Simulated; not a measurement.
# One crystal, many levels of theory: CeO2 (Fm-3m)

Wanted: a ladder of band gaps for CeO2 (Fm-3m), from density functionals to G0W0.

Calculated with an electronic-structure code; density functionals, hybrids and G0W0, plane waves, PAW.

**What was measured.**

- Gap 3.63 ± 0.18 eV: direct optical gap from Tauc plot; spectroscopic ellipsometry; film (polycrystalline ALD film, about 24 nm, on TiN, about 18% Ce3+) on TiN (“Structural, Chemical and Optical Properties of Cerium Dioxide Film Prepared by Atomic Layer Deposition on TiN and Si Substrates”, 2017, arxiv:1705.04071).

- Gap 3.25 ± 0.05 eV: O 2p to Ce 4f charge-transfer optical gap from Tauc plot; diffuse reflectance, Tauc plot; powder (“Strengths of covalent bonds in LnO2 determined from O K-edge XANES spectra using a Hubbard model”, 2023, pmc:10646950).

- Gap 3.05 ± 0.22 eV: indirect optical gap from Tauc plot; spectroscopic ellipsometry; film (polycrystalline ALD film, about 24 nm, on TiN, about 18% Ce3+) on TiN (“Structural, Chemical and Optical Properties of Cerium Dioxide Film Prepared by Atomic Layer Deposition on TiN and Si Substrates”, 2017, arxiv:1705.04071).

- Gap 3.54 ± 0.63 eV: direct optical gap from Tauc plot; spectroscopic ellipsometry; film (polycrystalline ALD film, about 24 nm, on Si, about 22% Ce3+) on Si (“Structural, Chemical and Optical Properties of Cerium Dioxide Film Prepared by Atomic Layer Deposition on TiN and Si Substrates”, 2017, arxiv:1705.04071).

- Gap 3.27 eV: optical gap from UV-vis absorption, direct-gap analysis; UV-vis absorption; powder (synthesised powder, particles about 50-200 nm) (“Observation of Fast Low‐Temperature Oxygen Ion Conduction in CeO2/β"‐Al2O3 Heterostructure”, 2024, pmc:11425223).

In doubt: the elements are of a kind flagged for part-filled d or f shells, though by formal charges that shell is empty here, so the flag may not apply; the elements are of a kind flagged for part-filled d or f shells, though by formal charges that shell is empty here, so the flag may not apply.

**1. Starting point**

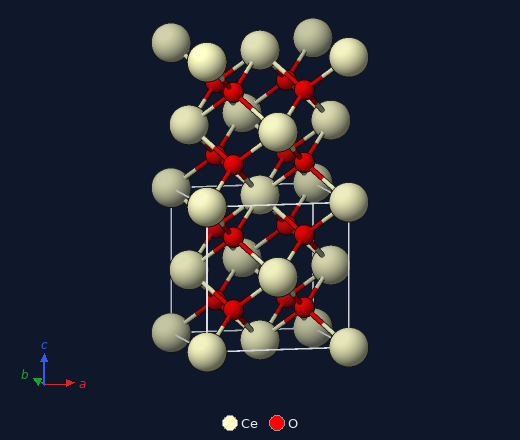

The cell as given, slightly off an axis (cerium light yellow, oxygen red). 1×1×2 cells are drawn. This picture shows the conventional cell, with its axes. Some periodic images of atoms are drawn too.

The cell and positions come from the Crystallography Open Database and are kept as given unless a step says otherwise. Spin-orbit coupling is left out unless a step names it.

The logs state that the PAW files were generated under PBE.

**2. LDA on the 8×8×8 mesh**

This step: DFT, LDA, plane waves, PAW; PAW set soft_1.

File input.yaml:

```yaml
crystal:
  lattice:
    - [0.0, 2.70365, 2.70365]
    - [2.70365, 0.0, 2.70365]
    - [2.70365, 2.70365, 0.0]
  atoms:
    - { symbol: Ce, position: [0.0, 0.0, 0.0] }
    - { symbol: O, position: [0.25, 0.25, 0.25] }
    - { symbol: O, position: [0.75, 0.75, 0.75] }
kpoints:
  mp_grid: { grid: [8, 8, 8] }
  band_path:
    path:
      - [0.0, 0.0, 0.0]
      - [0.5, 0.0, 0.5]
      - [0.625, 0.25, 0.625]
      - [0.375, 0.375, 0.75]
      - [0.5, 0.5, 0.5]
      - [0.5, 0.25, 0.75]
      - [0.2625, 0.2625, 0.525]
    npoints: 1
hamiltonian:
  xc: lda
  pseudopotentials: { kind: paw, paw: { folder: soft_1 }, xc_functional: pbe }
scf:
  occupations: { method: fixed }
  n_extra_bands: 5
output:
  eigenvalues: true
  forces: true
  stress: true
```

Launch:

```sh
$ dft run input.yaml --threads 3 --pin off --max-ram 92160MiB --backend cuda --events-out ev --progress --plain --runs-dir out --devices 1 --max-vram 13GiB
```

Numbers of over 12 decimals in the logs are rounded to 6 here.

Output:

```text
scf.n_extra_bands = 5 over 12 filled bands (N_el = 24.0): the run solves 17 bands
GPUs: using 1 of 1 available (devices: 1).
Engine: dft, x86_64-unknown-linux-gnu
Pseudopotentials: kind: paw
Pseudopotential: Ce, paw, valence charge 12, recommended cutoff 420 eV (normal), soft_1/Ce.paw
Pseudopotential: O, paw, valence charge 6, recommended cutoff 420 eV (normal), soft_1/O.paw
Functional definition: SPW92
  exchange = slater_x
  correlation = pw_c
device memory: the entry about to start is reckoned to put 0.8 GiB on a device that reports 51.2 GiB free (of which the cap on the GPU budget leaves the run 13.0 GiB)
GPU FFT provider: cuFFT
GPU libraries: cuBLAS 13.8.2, cuFFT 12.4.0, cuSOLVER 12.3.4
Crystal: 3 atoms, lattice volume = 39.526 Å³
Basis set: ecut = 420 eV, 749 PW (Γ)
Bands: 17, of which v1, the nominal top of the filled ones, is band 12 counted from 1 (11 counted from 0)
Symmetry: 48 space group operations
Space group: Fm-3m (ITA 225), of the structure as read, at distance tolerance 3.4e-5 Å
k-points: 29 of 512
Non-local potential: Ce, projectors of the file, l = 0: 3, l = 1: 2, l = 2: 2, l = 3: 3
Non-local potential: O, projectors of the file, l = 0: 2, l = 1: 2, l = 2: 1
PAW form: soft (Blöchl's): semilocal exchange-correlation on the pseudo side does not see the compensation charge
PAW frozen core: Ce, regenerated for the run's functional, and the local potential with it (the file was generated under x = pbe(κ = 0.804, μ = 0.219515), c = pbe(β = 0.066725))
PAW frozen core: O, regenerated for the run's functional, and the local potential with it (the file was generated under x = pbe(κ = 0.804, μ = 0.219515), c = pbe(β = 0.066725))
PAW one-centre angular grid: Ce, 590 points (default); XC on 64 Gauss nodes
PAW one-centre angular grid: O, 110 points (default); XC on 64 Gauss nodes
Initial density: superposition of atomic densities (chi_scale 0.1, normalization cell, long waves kept (reshape's long-wave potential 0.00 eV rms))
Initial wavefunctions: pseudopotential atomic-orbital guess
GPU buffer pool allocated for 19683 grid points (all kernels)
GPU transforms: local potential and band sums: pruned to the plane-wave sphere, on 25×25×25
Functional: x = slater, c = lda
SCF iter   1: F=—  HF=-7514.013501 eV  |F-HF|=—  |Δ(HF+E_count)|=         —  Δρ=5.56e-2  dr2=9.89e-1  ethr=3.10e-3  ⟨swp⟩=4.0  Hψ=2097  notcnv=0  defer=48
preconditioner: auto → none  [insulator: Δε(μ)=1.743 eV  Ē_g=10.061 eV  n_scr=14 (ndim 8)  ℏωp=27.7 eV  f_vac=0.000  ε∞_Penn≈8.6]
SCF iter   2: F=—  HF=-7514.137327 eV  |F-HF|=—  |Δ(HF+E_count)|=   1.24e-1  Δρ=6.94e-2  dr2=2.02e0  ethr=3.10e-3  ⟨swp⟩=2.4  Hψ=1081  notcnv=0  defer=30  recentre
SCF iter   3: F=—  HF=-7513.924590 eV  |F-HF|=—  |Δ(HF+E_count)|=   2.13e-1  Δρ=4.73e-2  dr2=9.56e-1  ethr=3.10e-3  ⟨swp⟩=3.7  Hψ=1086  notcnv=0  defer=51
SCF iter   4: F=—  HF=-7513.817804 eV  |F-HF|=—  |Δ(HF+E_count)|=   1.07e-1  Δρ=1.41e-2  dr2=7.14e-2  ethr=3.10e-3  ⟨swp⟩=2.0  Hψ=841  notcnv=0  defer=29
SCF iter   5: F=—  HF=-7513.810752 eV  |F-HF|=—  |Δ(HF+E_count)|=   7.05e-3  Δρ=2.26e-3  dr2=8.95e-4  ethr=2.97e-4  ⟨swp⟩=2.9  Hψ=726  notcnv=0  defer=61
SCF iter   6: F=—  HF=-7513.811295 eV  |F-HF|=—  |Δ(HF+E_count)|=   5.42e-4  Δρ=6.04e-4  dr2=1.05e-4  ethr=3.73e-6  ⟨swp⟩=2.8  Hψ=749  notcnv=0  defer=78
SCF iter   7: F=—  HF=-7513.811254 eV  |F-HF|=—  |Δ(HF+E_count)|=   4.10e-5  Δρ=8.47e-5  dr2=3.09e-6  ethr=4.36e-7  ⟨swp⟩=2.1  Hψ=651  notcnv=0  defer=77
SCF iter   8: F=—  HF=-7513.811250 eV  |F-HF|=—  |Δ(HF+E_count)|=   3.73e-6  Δρ=5.29e-5  dr2=1.47e-6  ethr=1.29e-8  ⟨swp⟩=1.2  Hψ=508  notcnv=0  defer=39
SCF iter   9: F=—  HF=-7513.811250 eV  |F-HF|=—  |Δ(HF+E_count)|=   1.61e-7  Δρ=2.36e-5  dr2=2.69e-7  ethr=6.13e-9  ⟨swp⟩=2.0  Hψ=507  notcnv=0  defer=39
SCF iter  10: F=-7513.811250 eV  HF=-7513.811250 eV  |F-HF|=3.66e-10  |Δ(HF+E_count)|=   3.34e-8  Δρ=8.75e-7  dr2=4.03e-10  ethr=4.17e-10  ⟨swp⟩=9.7  Hψ=2465  notcnv=0
SCF 1 converged in 10 iterations: F = -7513.811250 eV  dr2 = 4.03e-10
[...]
device memory: the entry about to start is reckoned to put 0.7 GiB on a device that reports 43.8 GiB free (of which the cap on the GPU budget leaves the run 13.0 GiB)
NSCF: frozen V_eff on 7 k-points
SCF converged after 10 iterations
Free energy (F): -7513.811250 eV
Harris-Foulkes:  -7513.811250 eV  (|F-HF|=3.66e-10)
Internal energy: -7513.811250 eV  (E = F + TS)
E sigma→0 (E₀):  -7513.811250 eV
Fermi energy:    10.474472 eV
--- Per-component energies (eV) ---
  E_band       = 15.654228
  E_kinetic    = 576.121018
  E_local      = -921.897713  (includes V_loc(G=0)·N_el)
  E_nonlocal   = 210.484183
  E_hartree    = 340.560496
  E_xc         = -289.328419
  E_vxc        = -356.443105  (∫ρ·V_xc dr)
  E_paw        = -5699.764900  (= ΣΔE_a)
  E_vpaw       = -173.732788  (= ΣTr[D̂ρ^β])
  E_aug_tail   = 0.001560  (compensation charges beyond the density's cutoff)
  E_ewald      = -1730.615845
  E_core_change = 0.628369  (= ΣΔE_core)
  E_smearing   = -0.000000  (= −TS)
  E_closure    = -0.000000  (closes the sum)
  Σ components = -7513.811250   (vs F -7513.811250, Δ=0.00e0)
--- Forces (eV/Å), atoms counted from 1 ---
  atom   1  Ce     0.00000000     0.00000000    -0.00000000
  atom   2  O      0.00000000    -0.00000000    -0.00000000
  atom   3  O      0.00000000    -0.00000000     0.00000000
  max |Σ_I F_I| component: 2.31e-17 eV/Å
--- Stress (GPa, compression-positive) ---
       -5.223685      -0.000000      -0.000000
        0.000000      -5.223685       0.000000
       -0.000000      -0.000000      -5.223685
  P = ⅓ Tr σ = -5.2237 GPa (-52.237 kbar)
--- Band table (eV; the first three rows and the last of 29) ---
  k-point 0: bands = [... 8 lower, 6.5375, 9.8311, 9.8311, 9.8311, 12.7127, 12.7127, 12.7127, 13.0008, ... 1 higher]
  k-point 1: bands = [... 8 lower, 6.9415, 9.6853, 9.7734, 9.7734, 12.6975, 12.6975, 12.7141, 13.0204, ... 1 higher]
  k-point 2: bands = [... 8 lower, 7.8861, 9.4305, 9.6692, 9.6692, 12.6496, 12.6496, 12.7175, 12.9194, ... 1 higher]
  k-point 28: bands = [... 8 lower, 9.3995, 9.3995, 9.7159, 9.7867, 12.4727, 12.5951, 12.5951, 12.8355, ... 1 higher]
```

Run time: 8.2 s. Hardware: 1 × NVIDIA H100 80GB HBM3 (shared by 6 runs) with 3 threads of AMD EPYC 7R13 (Zen 3), shared host; peak memory 0.89 GiB; 5.1 s of CPU time.

Numbers from this step:

```yaml
pressure: -5.224 GPa
gap: 1.911 eV
valence_top_at: k = (0.263, 0.263, 0.525)
conduction_bottom_at: L
least_direct_gap: 2.010 eV
```

Over mesh and listed points the gap is 1.911 eV, from k = (0.263, 0.263, 0.525) to k = (0.500, 0.500, 0.500). The least direct gap found is 2.010 eV, at k = (0.263, 0.263, 0.525). On the 8×8×8 mesh alone the same run gives 1.922 eV, so that mesh misses an edge of LDA: 1.922 − 1.911 = +0.011 eV. The pressure in this cell is -5 GPa; the cell is kept.

**3. PBE on the 8×8×8 mesh**

Levels along a band path and on the mesh show where this functional puts the band edges.

This step: DFT, PBE, plane waves, PAW; PAW set soft_1.

File input.yaml:

```yaml
crystal:
  lattice:
    - [0.0, 2.70365, 2.70365]
    - [2.70365, 0.0, 2.70365]
    - [2.70365, 2.70365, 0.0]
  atoms:
    - { symbol: Ce, position: [0.0, 0.0, 0.0] }
    - { symbol: O, position: [0.25, 0.25, 0.25] }
    - { symbol: O, position: [0.75, 0.75, 0.75] }
kpoints:
  mp_grid: { grid: [8, 8, 8] }
  band_path:
    path:
      - [[0.0, 0.0, 0.0], [0.5, 0.0, 0.5], [0.625, 0.25, 0.625]]
      - [[0.375, 0.375, 0.75], [0.0, 0.0, 0.0], [0.5, 0.5, 0.5], [0.5, 0.25, 0.75], [0.5, 0.0, 0.5]]
    npoints: 10
hamiltonian:
  xc: pbe
  pseudopotentials: { kind: paw, paw: { folder: soft_1 } }
scf:
  occupations: { method: fermi_dirac, width: 0.02 }
  n_extra_bands: 5
output:
  eigenvalues: true
  forces: true
  stress: true
  write_density: true
  write_potential: true
  elf: true
  volumetric_format: npy
```

Output:

```text
[...]
GPUs: using 1 of 1 available (devices: 1).
[...]
GPU FFT provider: cuFFT
GPU libraries: cuBLAS 13.8.2, cuFFT 12.4.0, cuSOLVER 12.3.4
Crystal: 3 atoms, lattice volume = 39.526 Å³
Basis set: ecut = 420 eV, 749 PW (Γ), exchange–correlation on 54×54×54 points (8 copies of the dense FFT grid, shifted against one another)
Bands: 17, of which v1, the nominal top of the filled ones, is band 12 counted from 1 (11 counted from 0)
Symmetry: 48 space group operations
[...]
k-points: 29 of 512
[...]
GPU buffer pool allocated for 19683 grid points (all kernels)
[...]
SCF iter   1: F=—  HF=-7716.061388 eV  |F-HF|=—  |Δ(HF+E_count)|=         —  Δρ=4.82e-2  dr2=6.39e-1  ethr=3.10e-3  ⟨swp⟩=5.0  Hψ=2002  notcnv=0
[...]
SCF iter   8: F=-7716.016164 eV  HF=-7716.016164 eV  |F-HF|=3.73e-11  |Δ(HF+E_count)|=   5.74e-9  Δρ=5.05e-7  dr2=1.07e-10  ethr=3.43e-10  ⟨swp⟩=6.0  Hψ=3073  notcnv=0
SCF 1 converged in 8 iterations: F = -7716.016164 eV  dr2 = 1.07e-10
[...]
NSCF: frozen V_eff on 62 k-points, pencils in batches of 32, up to order 76
SCF converged after 8 iterations
Free energy (F): -7716.016164 eV
[...]
Internal energy: -7716.016164 eV  (E = F + TS)
E sigma→0 (E₀):  -7716.016164 eV
Fermi energy:    11.828168 eV
[...]
--- Stress (GPa, compression-positive) ---
        5.878884      -0.000000       0.000000
        0.000000       5.878884       0.000000
        0.000000      -0.000000       5.878884
  P = ⅓ Tr σ = 5.8789 GPa (58.789 kbar)
--- Band table (eV; the first three rows and the last of 29) ---
  k-point 0: bands = [... 8 lower, 6.9568, 10.2228, 10.2228, 10.2228, 13.1432, 13.1432, 13.1432, 13.3961, ... 1 higher]
  k-point 1: bands = [... 8 lower, 7.3537, 10.0835, 10.1668, 10.1668, 13.1280, 13.1280, 13.1446, 13.4161, ... 1 higher]
  k-point 2: bands = [... 8 lower, 8.2877, 9.8359, 10.0641, 10.0641, 13.0770, 13.0770, 13.1480, 13.3242, ... 1 higher]
  k-point 28: bands = [... 8 lower, 9.7860, 9.7860, 10.0987, 10.1652, 12.8859, 13.0079, 13.0079, 13.2563, ... 1 higher]
```

Wall time 4.9 s (1 × NVIDIA H100 80GB HBM3 (shared by 6 runs) with 3 threads); peak memory 0.93 GiB.

This step gave:

| Item | Value |
| --- | --- |
| pressure | 5.879 GPa |
| filled bands | 12 |
| gap | 1.958 eV |
| valence top at | k = (0.263, 0.263, 0.525) |
| conduction bottom at | L |
| least direct gap | 2.056 eV |

Over mesh and path the gap is 1.958 eV, from k = (0.263, 0.263, 0.525) to k = (0.500, 0.500, 0.500). The least direct gap found is 2.056 eV, at k = (0.263, 0.263, 0.525). On the 8×8×8 mesh alone the same run gives 1.968 eV, so that mesh misses an edge of PBE: 1.968 − 1.958 = +0.010 eV. The pressure in this cell is 6 GPa; the cell is kept. PBE against LDA: 1.958 − 1.911 = +0.047 eV, with the same mesh, files and cutoff, and both edges at the same k points.

**4. PBE+SOC on the 8×8×8 mesh**

This run has two-component orbitals with spin-orbit coupling.

This step: DFT, PBE with spin-orbit coupling, plane waves, PAW; PAW set soft_1.

input.yaml, the sections that differ from step 3:

```yaml
kpoints:
  mp_grid: { grid: [8, 8, 8] }
  band_path:
    path:
      - [0.0, 0.0, 0.0]
      - [0.5, 0.0, 0.5]
      - [0.625, 0.25, 0.625]
      - [0.375, 0.375, 0.75]
      - [0.5, 0.5, 0.5]
      - [0.5, 0.25, 0.75]
      - [0.2625, 0.2625, 0.525]
    npoints: 1
hamiltonian:
  xc: pbe
  pseudopotentials: { kind: paw_fr, paw: { folder: soft_1 } }
scf:
  occupations: { method: fixed }
  n_extra_bands: 10
magnetization:
  noncollinear: true
  spin_orbit: true
# crystal, output: as in step 3
```

Output:

```text
[...]
GPUs: using 1 of 1 available (devices: 1).
[...]
non-collinear run that drives no moment, with spin-orbit: no starting moment large enough to seed its density (crystal.atoms[].spin), no starting occupations that ask for one, no magnetisation constraint and no magnetic field, so the semilocal B_xc is pinned to zero
[...]
k-point 1: bands = [... 20 lower, 10.1450, 10.1450, 10.1818, 10.1818, 13.0257, 13.0257, 13.1264, 13.1264, ... 6 higher]
  k-point 2: bands = [... 20 lower, 10.0202, 10.0202, 10.0965, 10.0965, 12.9755, 12.9755, 13.0942, 13.0942, ... 6 higher]
  k-point 28: bands = [... 20 lower, 10.0889, 10.0889, 10.1523, 10.1523, 12.7743, 12.7743, 12.9713, 12.9713, ... 6 higher]
[key lines of the parts left out:]
SCF converged after 10 iterations
Magnetization: |M| = 0.0000 μB,  M = (+0.0000, +0.0000, +0.0000) μB
Free energy (F): -7721.929836 eV
Fermi energy:    10.840066 eV
P = ⅓ Tr σ = 5.7901 GPa (57.901 kbar)
```

Elapsed: 7.5 s, on 1 × NVIDIA H100 80GB HBM3 (shared by 6 runs) with 3 threads; peak memory 0.97 GiB; 7.9 s of CPU time.

This step gave:

| Property | Result |
| --- | --- |
| pressure | 5.790 GPa |
| gap | 1.876 eV |
| valence top at | k = (0.263, 0.263, 0.525) |
| conduction bottom at | L |
| least direct gap | 1.991 eV |

Over mesh and listed points the gap is 1.876 eV, from k = (0.263, 0.263, 0.525) to k = (0.500, 0.500, 0.500). The least direct gap found is 1.991 eV, at k = (0.263, 0.263, 0.525). On the 8×8×8 mesh alone the same run gives 1.886 eV, so that mesh misses an edge of PBE+SOC: 1.886 − 1.876 = +0.010 eV. The pressure in this cell is 6 GPa; the cell is kept. PBE+SOC against PBE: 1.876 − 1.958 = −0.082 eV, with the same mesh, set of files (read in its fully relativistic form for the spin-orbit run) and cutoff, and both edges at the same k points. The spin-orbit run sees mesh and listed points alone, so its gap is an upper bound: the coupling can move an edge off these points, and the change over the zone, its sign included where it is small, is not known.

**5. r2SCAN on the 8×8×8 mesh**

r2SCAN is a meta-GGA: it depends on the kinetic-energy density as well as on the density and its gradient.

This step: DFT, r2SCAN, plane waves, PAW; PAW set soft_1.

input.yaml, the sections that differ from step 4:

```yaml
hamiltonian:
  xc: r2scan
  pseudopotentials: { kind: paw, paw: { folder: soft_1 } }
scf:
  occupations: { method: fixed }
  n_extra_bands: 5
output:
  eigenvalues: true
  forces: true
  stress: true
# crystal, kpoints: as in step 4
# magnetization: removed
```

Output:

```text
[...]
GPUs: using 1 of 1 available (devices: 1).
[...]
GPU FFT provider: cuFFT
GPU libraries: cuBLAS 13.8.2, cuFFT 12.4.0, cuSOLVER 12.3.4
Crystal: 3 atoms, lattice volume = 39.526 Å³
Basis set: ecut = 500 eV, 965 PW (Γ), exchange–correlation on 120×120×120 points (64 copies of the dense FFT grid, shifted against one another)
[...]
k-point 0: bands = [... 8 lower, 6.5963, 9.9473, 9.9473, 9.9473, 13.2139, 13.2139, 13.2139, 13.3736, ... 1 higher]
  k-point 1: bands = [... 8 lower, 6.9979, 9.8086, 9.8911, 9.8911, 13.1977, 13.1977, 13.2153, 13.3945, ... 1 higher]
  k-point 2: bands = [... 8 lower, 7.9440, 9.5620, 9.7885, 9.7885, 13.1339, 13.1339, 13.2187, 13.3119, ... 1 higher]
  k-point 28: bands = [... 8 lower, 9.4884, 9.4884, 9.8100, 9.8617, 12.8679, 13.0159, 13.0159, 13.2985, ... 1 higher]
[key lines of the parts left out:]
SCF converged after 11 iterations
Free energy (F): -7732.933020 eV
Fermi energy:    10.574187 eV
P = ⅓ Tr σ = 3.3502 GPa (33.502 kbar)
```

Elapsed: 5 s, on 1 × NVIDIA H100 80GB HBM3 (shared by 6 runs) with 3 threads; peak memory 0.93 GiB.

Numbers from this step:

```
pressure             : 3.350 GPa
gap                  : 2.214 eV
valence top at       : k = (0.263, 0.263, 0.525)
conduction bottom at : L
least direct gap     : 2.330 eV
```

Over mesh and listed points the gap is 2.214 eV, from k = (0.263, 0.263, 0.525) to k = (0.500, 0.500, 0.500). The least direct gap found is 2.330 eV, at k = (0.263, 0.263, 0.525). On the 8×8×8 mesh alone the same run gives 2.222 eV, so that mesh misses an edge of r2SCAN: 2.222 − 2.214 = +0.008 eV. r2SCAN against PBE: 2.214 − 1.958 = +0.256 eV. The runs also differ in plane-wave cutoff (420 eV and 500 eV), so how much of this comes from the functional alone is not known.

(Continued in part 2 of 3.)

[Paths, hosts, dates, memory and timing lines, banners, echoed tables and standing remarks are left out of the program output.]

[Logs are printed without paths, hosts, clocks, repeated set-up lines and the standing remarks that a program may print on its own settings, such as how far it seeks lower states.]

[Runs of the session that timed out or met a known fault of the program may be left out.]

[Cells called generated may have been cut or substituted from an entry of the Crystallography Open Database or the Materials Project.]

[Hosts, paths, dates, database ids (printed as entryN), source tags and the programs' standing remarks are cut or masked in the printed files.]

[Where an RPA ε∞ is given, it is that of the G0W0 mesh and is not shown converged in it. Names of k-points follow the symmetry that the program found, which can be lower than the space group named. Band edges on a path are those of the sampled points; other points can move an edge, and change direct to indirect where valleys lie close.]

[Hybrid gaps are those of their k-mesh and are not shown converged in it.]
